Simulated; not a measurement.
Ga4Mo3P3N4: geometry relaxation (part 1 of 3)

The run: geometry relaxation of Ga4Mo3P3N4 (interface cell, 14 atoms in the cell). Method and program: DFT PBEsol, scalar-relativistic, plane waves, PAW, no spin polarisation.

The structure derives from an entry of the Crystallography Open Database. It belongs to a series of runs on one base structure; here: film shifted by (0, 0) in the plane.

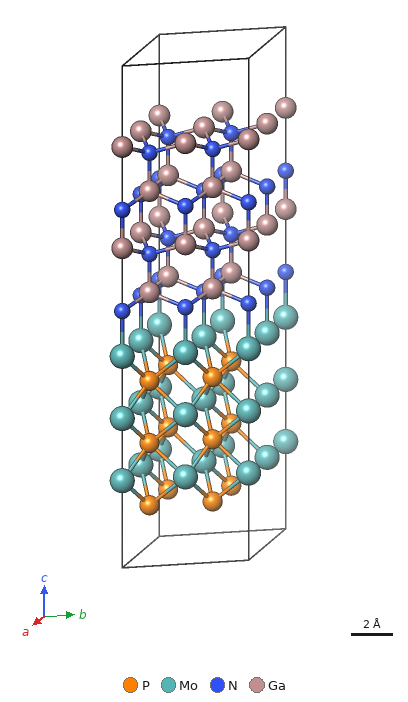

Figure 1. The input geometry (ball-and-stick view of the 2 × 2 repeat of the cell, with the vacuum cut short, seen slightly off an axis). An atom can appear more than once, as a periodic image.

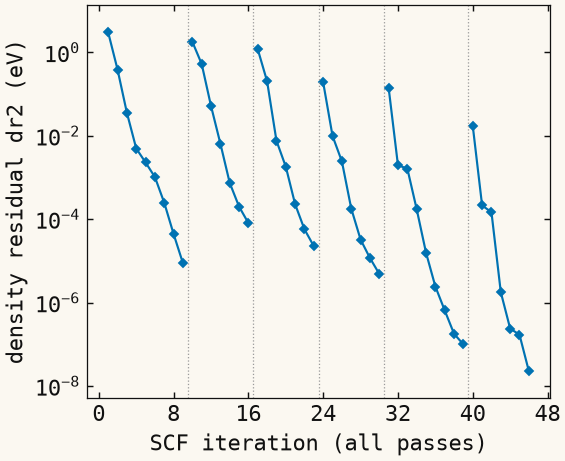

Figure 2. Convergence of the self-consistent field: density residual dr2 against the SCF iteration. The dotted lines part the SCF passes of the relaxation: geometry steps, rejected trials and re-solves on a re-selected basis. The 6 passes take 7 to 9 iterations each, 46 in all.

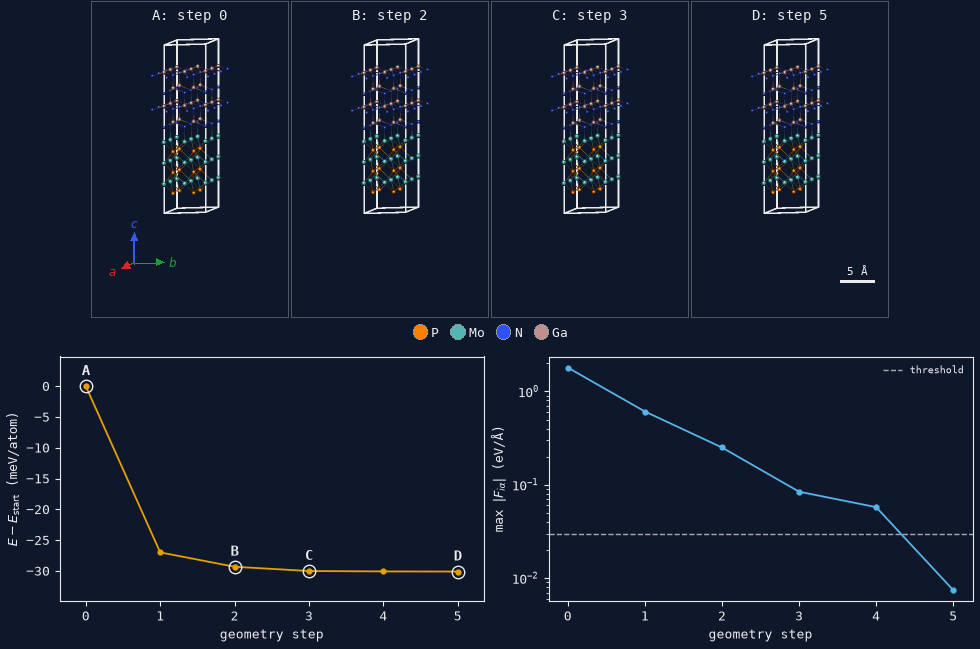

Figure 3. Frames of the relaxation (ball-and-stick view of the 2 × 2 repeat of the cell, with the vacuum cut short, with bonded neighbours outside it, seen slightly off an axis) above the curves, on which the letters mark them (the first geometry is step 0 here and step 1 in the log).

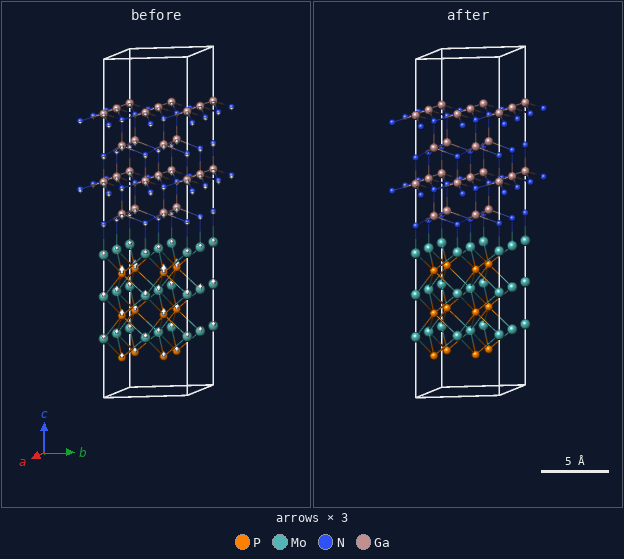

Figure 4. Before (left) and after (right) the relaxation, at one scale (ball-and-stick view of the 2 × 2 repeat of the cell, with the vacuum cut short, with bonded neighbours outside it, seen slightly off an axis). The white arrows give the displacements, magnified 3 times. The atom that moves furthest is P5 (0.24 Å). Largest moves by element: P 0.24 Å, Mo 0.16 Å, Ga 0.15 Å, N 0.11 Å. The cell doesn't change. Among the contacts that change: Mo6–N7 2.310 → 2.097 Å, P5–Mo6 2.438 → 2.361 Å, Ga12–N13 1.955 → 2.011 Å, Mo4–P5 2.438 → 2.490 Å. Among the angles that change: Mo6–P5–Mo6 82.2° → 85.6°, P5–Mo6–P5 82.2° → 85.6°, P5–Mo6–N7 130.6° → 128.4°. Over 5 geometry steps the energy falls by 30.1 meV per atom. The largest force component goes from 1.8 to 0.0074 eV/Å. (Atoms are counted from 1 in the order of the input.)

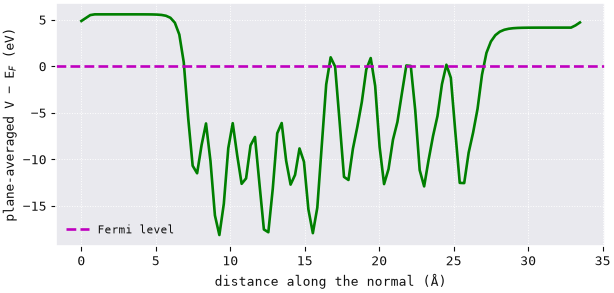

Figure 5. Plane average of the electrostatic potential energy of an electron across the cell, from the Fermi level. The vacuum level lies 4.17 eV above the Fermi level on the upper side and 5.60 eV on the lower.

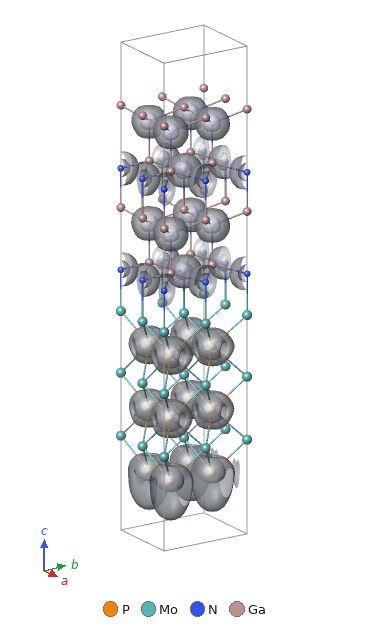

Figure 6. Isosurface of the electron localisation function at 0.7 (grey), seen slightly off an axis. Core shells and regions of very low density are left out. Sticks mark near contacts. Values along the shortest contacts: Ga–N (1.94 Å): the ELF is about 0.45 at the midpoint. Mo–N (2.10 Å): the ELF is about 0.25 at the midpoint; a polar contact without a shared pair, in a metal. The fields are those of the smooth PAW valence density.

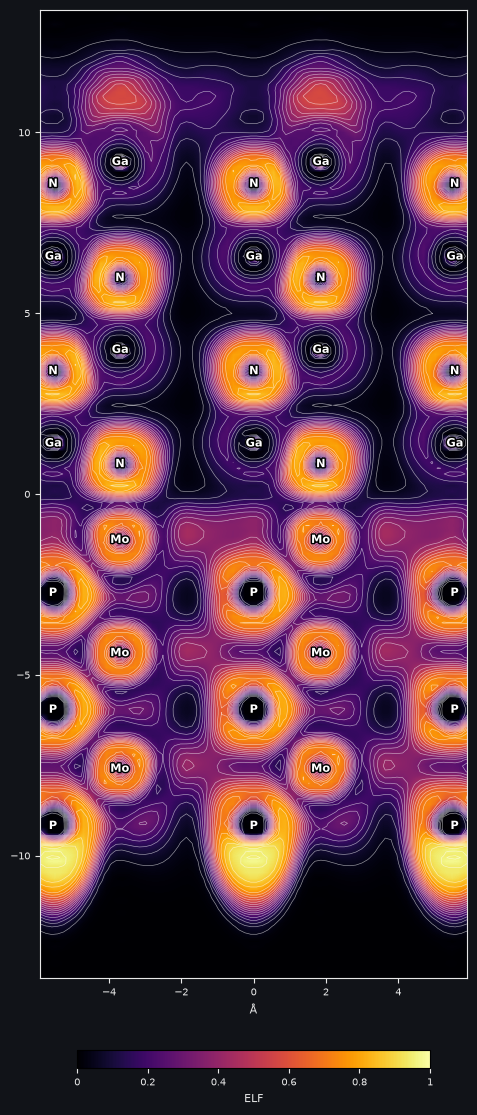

Figure 7. Electron localisation function on the (110) plane of the calculation cell, a cut from vacuum to vacuum. Atoms in the plane: P, Mo, N and Ga. Ga–N (1.94 Å): the ELF is about 0.45 at the midpoint. Mo–N (2.10 Å): the ELF is about 0.25 at the midpoint; a polar contact without a shared pair, in a metal. Mo–P (2.36 Å): the ELF is about 0.45 at the midpoint. Ga–N (1.99 Å): the ELF is about 0.45 at the midpoint. Mo–P (2.42 Å): the ELF is about 0.45 at the midpoint. The strong features right at Mo lie inside the PAW spheres (semicore, d or f shells) and say nothing about bonding.

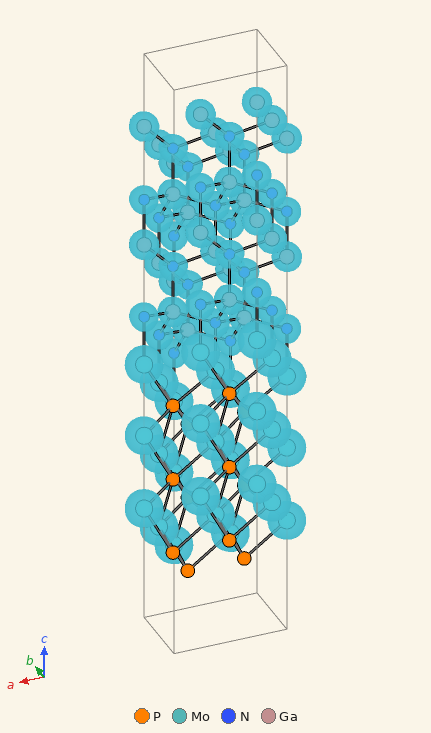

Figure 8. Isosurface of the valence pseudo-density at 1.5 e/Å³ (cyan), seen at an oblique angle. Sticks mark near contacts. At this value the density breaks into separate islands; it holds about 55 % of the electrons treated as valence (semicore included). It is pinched off along the Ga–N (1.94 Å), Mo–N (2.10 Å), Mo–P (2.36 Å) and Ga–N (1.99 Å) contacts. On the grid the lowest density along these lines, outside the cores, is 0.74 e/Å³ (Ga–N, 1.94 Å), 0.75 e/Å³ (Mo–N, 2.10 Å), 0.63 e/Å³ (Mo–P, 2.36 Å) and 0.68 e/Å³ (Ga–N, 1.99 Å).

The input that produced these results follows, with the program's output.

Input file
```yaml
crystal:
  lattice:
    - [3.2062346808, 0.0, 0.0]
    - [-1.6031173404, 2.7766806841, 0.0]
    - [0.0, 0.0, 33.6219125844]
  atoms:
    - { symbol: P, position: [0.6666666667, 0.3333333333, 0.2230688091] }
    - { symbol: Mo, position: [0.0, 0.0, 0.2702721782] }
    - { symbol: P, position: [0.6666666667, 0.3333333333, 0.3174755472] }
    - { symbol: Mo, position: [0.0, 0.0, 0.3646789163] }
    - { symbol: P, position: [0.6666666667, 0.3333333333, 0.4118822853] }
    - { symbol: Mo, position: [0.0, 0.0, 0.4590856544] }
    - { symbol: "N", position: [0.0, 0.0, 0.5277908476] }
    - { symbol: Ga, position: [0.6666666667, 0.3333333333, 0.5464616595] }
    - { symbol: "N", position: [0.6666666667, 0.3333333333, 0.6046140247] }
    - { symbol: Ga, position: [0.0, 0.0, 0.6232848366] }
    - { symbol: "N", position: [0.0, 0.0, 0.6814372018] }
    - { symbol: Ga, position: [0.6666666667, 0.3333333333, 0.7001080138] }
    - { symbol: "N", position: [0.6666666667, 0.3333333333, 0.758260379] }
    - { symbol: Ga, position: [0.0, 0.0, 0.7769311909] }
basis:
  ecutwfc: 420
kpoints:
  mp_grid: { grid: [12, 12, 1] }
hamiltonian:
  xc: pbesol
scf:
  occupations: { method: gaussian, width: 0.1 }
output:
  forces: true
  eigenvalues: true
  populations: true
  write_density: true
  write_potential: true
  elf: true
  volumetric_format: npy
relax:
  adjacent_minimum: "off"
  f_tol: 0.03
  max_steps: 70
efield:
  axis: 3
  dipole_correction: true
  ramp_width: 0.04
```

Run as:
```bash
dft run input.yaml --threads 4 --pin off --max-ram 10240MiB --backend cpu --events-out ev --progress --plain --runs-dir out
```

Log
```
Engine: dft, x86_64-unknown-linux-gnu
Pseudopotentials: kind: paw
Pseudopotential: P, paw, valence charge 5, recommended cutoff 420 eV (normal), P.paw
Pseudopotential: Mo, paw, valence charge 14, recommended cutoff 420 eV (normal), Mo.paw
Pseudopotential: N, paw, valence charge 5, recommended cutoff 420 eV (normal), N.paw
Pseudopotential: Ga, paw, valence charge 13, recommended cutoff 420 eV (normal), Ga.paw
Functional definition: PBEsol
  exchange = pbesol_x
  correlation = pbesol_c
Crystal: 14 atoms, lattice volume = 299.325 Å³
Basis set: ecut = 420 eV, 5945 PW (Γ), exchange–correlation on 48×48×450 points (8 copies of the dense FFT grid, shifted against one another)
Bands: 79, of which v1, the nominal top of the filled ones, is band 65 counted from 1 (64 counted from 0)
Symmetry: 6 space group operations
Space group: P3m1 (ITA 156), of the structure as read, at distance tolerance 6.7e-5 Å
k-points: 19 of 144 (time reversal used)
Non-local potential: P, projectors of the file, l = 0: 2, l = 1: 2, l = 2: 2
Non-local potential: Mo, projectors of the file, l = 0: 3, l = 1: 2, l = 2: 2, l = 3: 1
Non-local potential: N, projectors of the file, l = 0: 2, l = 1: 2, l = 2: 1
Non-local potential: Ga, projectors of the file, l = 0: 2, l = 1: 2, l = 2: 3, l = 3: 1
PAW form: soft (Blöchl's): semilocal exchange-correlation on the pseudo side does not see the compensation charge
PAW frozen core: P, regenerated for the run's functional, and the local potential with it (the file was generated under x = pbe(κ = 0.804, μ = 0.2195149727645171), c = pbe(β = 0.06672455060314922))
PAW frozen core: Mo, regenerated for the run's functional, and the local potential with it (the file was generated under x = pbe(κ = 0.804, μ = 0.2195149727645171), c = pbe(β = 0.06672455060314922))
PAW frozen core: N, regenerated for the run's functional, and the local potential with it (the file was generated under x = pbe(κ = 0.804, μ = 0.2195149727645171), c = pbe(β = 0.06672455060314922))
PAW frozen core: Ga, regenerated for the run's functional, and the local potential with it (the file was generated under x = pbe(κ = 0.804, μ = 0.2195149727645171), c = pbe(β = 0.06672455060314922))
PAW one-centre angular grid: P, 110 points (default); XC on 64 Gauss nodes
PAW one-centre angular grid: Mo, 590 points (default); XC on 64 Gauss nodes
PAW one-centre angular grid: N, 110 points (default); XC on 64 Gauss nodes
PAW one-centre angular grid: Ga, 590 points (default); XC on 64 Gauss nodes
Initial density: superposition of atomic densities (neutral atoms: chi_scale 0, normalization atom), corrected by the library's trained network
Initial wavefunctions: pseudopotential atomic-orbital guess
Functional: x = pbesol(κ = 0.804, μ = 0.12345679012345678), c = pbesol(β = 0.046)
SCF iter   1: F=—  HF=-33404.300702 eV  |F-HF|=—  |Δ(HF+E_count)|=         —  Δρ=9.98e-3  dr2=3.01e0  ethr=1.77e-3  p=0.066 e·Å  D=3.99e-2 V/Å  ΔV_dip=-1.34 eV  dr2_dipole=3.88e0  V_vac-E_F(+/−)=3.96/5.30 eV  ⟨swp⟩=7.8  Hψ=6767  notcnv=0  defer=12
efield: sawtooth ramp at fractional position 0.9800 (placed from the atoms, in the widest stretch of the axis that holds none; the zero of the levels goes with the place), width 0.0400; the density the first Hamiltonian is built on has a dipole p = 0.066 e·Å; the dipole correction subtracts the counter field D = 3.99e-2 V/Å, which shifts the + side's vacuum level by -1.34 eV against the − side's; the planar-averaged density in the ramp window peaks in size at 1.2e-4 e/Å³
preconditioner: auto → LDOS  [metal: Δε(μ)=0.011 eV  Ē_g=12.003 eV  σ=0.100 eV  W_gap=0.06  n_scr=66 (ndim 8)  ℏωp=22.0 eV  f_vac=0.351  D(μ)=7.05/eV (n_scr^D=22)  β→1.0]
SCF iter   2: F=—  HF=-33404.283078 eV  |F-HF|=—  |Δ(HF+E_count)|=   1.76e-2  Δρ=7.72e-3  dr2=3.88e-1  ethr=1.77e-3  p=0.078 e·Å  D=4.70e-2 V/Å  ΔV_dip=-1.58 eV  dr2_dipole=2.91e-1  V_vac-E_F(+/−)=4.08/5.65 eV  ⟨swp⟩=2.0  Hψ=2210  notcnv=0  defer=92
SCF iter   3: F=—  HF=-33404.240109 eV  |F-HF|=—  |Δ(HF+E_count)|=   4.30e-2  Δρ=2.68e-3  dr2=3.56e-2  ethr=3.01e-4  p=0.074 e·Å  D=4.47e-2 V/Å  ΔV_dip=-1.50 eV  dr2_dipole=1.14e-2  V_vac-E_F(+/−)=4.14/5.64 eV  ⟨swp⟩=2.0  Hψ=2520  notcnv=0  defer=114
SCF iter   4: F=—  HF=-33404.234219 eV  |F-HF|=—  |Δ(HF+E_count)|=   5.89e-3  Δρ=8.66e-4  dr2=4.95e-3  ethr=2.76e-5  p=0.073 e·Å  D=4.39e-2 V/Å  ΔV_dip=-1.48 eV  dr2_dipole=1.02e-3  V_vac-E_F(+/−)=4.17/5.65 eV  ⟨swp⟩=2.4  Hψ=2359  notcnv=0  defer=112
SCF iter   5: F=—  HF=-33404.233719 eV  |F-HF|=—  |Δ(HF+E_count)|=   5.00e-4  Δρ=5.46e-4  dr2=2.29e-3  ethr=3.83e-6  p=0.071 e·Å  D=4.29e-2 V/Å  ΔV_dip=-1.44 eV  dr2_dipole=3.38e-4  V_vac-E_F(+/−)=4.21/5.66 eV  ⟨swp⟩=2.8  Hψ=2524  notcnv=0  defer=83
SCF iter   6: F=—  HF=-33404.233608 eV  |F-HF|=—  |Δ(HF+E_count)|=   1.10e-4  Δρ=2.75e-4  dr2=1.02e-3  ethr=1.78e-6  p=0.069 e·Å  D=4.18e-2 V/Å  ΔV_dip=-1.40 eV  dr2_dipole=5.17e-4  V_vac-E_F(+/−)=4.25/5.66 eV  ⟨swp⟩=2.0  Hψ=2322  notcnv=0  defer=83
SCF iter   7: F=—  HF=-33404.233576 eV  |F-HF|=—  |Δ(HF+E_count)|=   3.29e-5  Δρ=1.39e-4  dr2=2.46e-4  ethr=7.91e-7  p=0.068 e·Å  D=4.11e-2 V/Å  ΔV_dip=-1.38 eV  dr2_dipole=1.03e-4  V_vac-E_F(+/−)=4.27/5.65 eV  ⟨swp⟩=2.2  Hψ=2085  notcnv=0  defer=83
SCF iter   8: F=—  HF=-33404.233565 eV  |F-HF|=—  |Δ(HF+E_count)|=   1.01e-5  Δρ=6.97e-5  dr2=4.38e-5  ethr=1.91e-7  p=0.068 e·Å  D=4.08e-2 V/Å  ΔV_dip=-1.37 eV  dr2_dipole=2.41e-6  V_vac-E_F(+/−)=4.28/5.65 eV  ⟨swp⟩=2.5  Hψ=2142  notcnv=0  defer=83
SCF iter   9: F=-33404.233554 eV  HF=-33404.233560 eV  |F-HF|=6.13e-6  |Δ(HF+E_count)|=   5.67e-6  Δρ=3.01e-5  dr2=8.73e-6  ethr=1.74e-8  p=0.068 e·Å  D=4.09e-2 V/Å  ΔV_dip=-1.37 eV  dr2_dipole=2.78e-7  V_vac-E_F(+/−)=4.27/5.65 eV  ⟨swp⟩=22.7  Hψ=17905  notcnv=0
SCF 1 converged in 9 iterations: F = -33404.233554 eV  dr2 = 8.73e-6
  greatest PAW one-centre occupation: 0.999 electrons in one spin orbital (limit 2), on the Mo atom at site 1 (counted from 0), in its partial waves of l = 0
relax step   1: F+E_penalty+E_count = -33404.23355364 eV  Δ(F+E_penalty+E_count) = +0.000e0 eV  max|allowed force component| = 1.799e0 eV/Å  Δτ_max = 0.0000 Å  (9 SCF iters, dr2 threshold 2.25e-5 eV, accepted)
Initial density: handed on by an earlier stage of this run
Initial wavefunctions: those handed on with the density
iter 1 solved again at ethr=1.38e-3 eV; its pass at ethr=3.10e-3 eV (dr2=1.78e0 eV) is discarded
```

Time and hardware: the PBEsol relaxation behind this (14 atoms in its input) took 76 s (wall time) on 4 threads of Intel Xeon Platinum 8124M (Skylake/Cascade Lake), with a peak memory of 1.1 GiB. The host was shared with other jobs. The program was a development build.
